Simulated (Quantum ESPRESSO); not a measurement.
# WC: electron bands

Qusongite (WC), hexagonal, space group P6̄m2 (No. 187), with a = 2.907 Å and c = 2.837 Å. The plot shows bands computed with PBE in Quantum ESPRESSO (a plane-wave cutoff of 544 eV and 18 × 18 × 14 k-points). Dots are the computed points. Zero is the Fermi level.

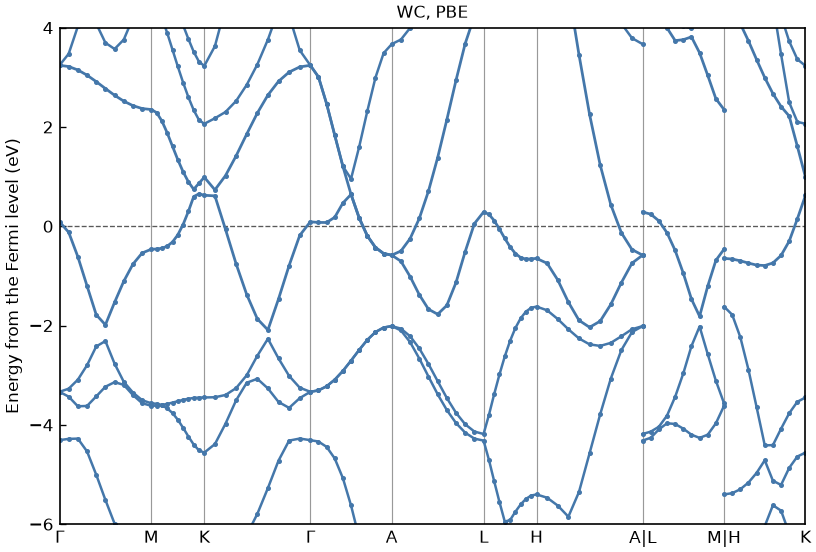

There is no gap: two bands pass through the Fermi level on the path. The lowest of them runs from −2.09 eV between Γ and K (about 40 % of the way from Γ) to 0.65 eV between K and M (about 10 % of the way from K). Another, higher up, runs from −0.58 eV at A to 4.97 eV between L and H (about 40 % of the way from L). No spin–orbit coupling is included, which for W changes the bands noticeably.

Measured cost of this study's runs, whether or not they are used above (Quantum ESPRESSO's pw.x, PBE, WC, 2 atoms, cutoff 544.2 eV), all on 4 MPI ranks of Intel Xeon at 2.60GHz (Ice Lake), shared host:

| run | k-mesh | wall time |
| --- | --- | --- |
| SCF | 18×18×14 | 12 s |
| bands at fixed density | – | 3.6 s |

Each time is that of one step. Some steps read the files of earlier runs, which need not all be listed here.

[This study's Quantum ESPRESSO runs used version 7.5.]
